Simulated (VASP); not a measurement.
# The band structure of ZrNi₅ by spin

ZrNi₅ (space group F4̄3m, No. 216); a = 6.623 Å. Computed with r²SCAN in VASP (6 × 6 × 6 k-points). The cell of 6 atoms carries a moment of 1.58 μB. Zero is the Fermi level, the same for both spins.

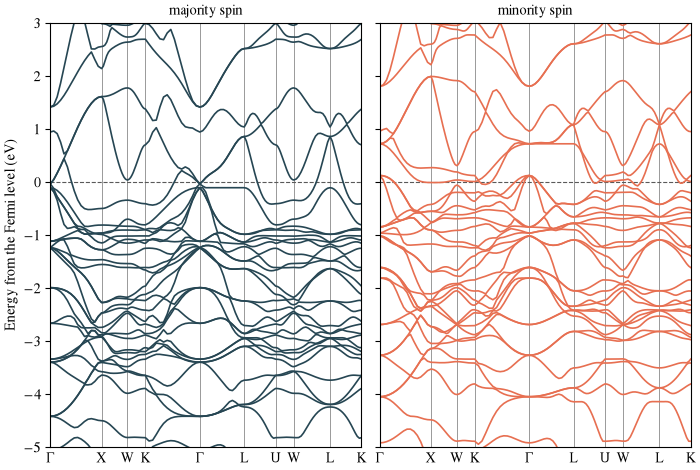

Two majority bands cross the Fermi level. Four minority bands cross the Fermi level. The bands are those of this one magnetic state; whether another order of the moments lies lower isn't tested here.

The run (VASP, SCF and bands, r2SCAN+rVV10, spin-polarised, ZrNi5, 6 atoms, k-mesh 6×6×6, cutoff 400 eV) took 3.3 min on 8 MPI ranks of Intel Xeon 6975P-C (Granite Rapids), shared host.
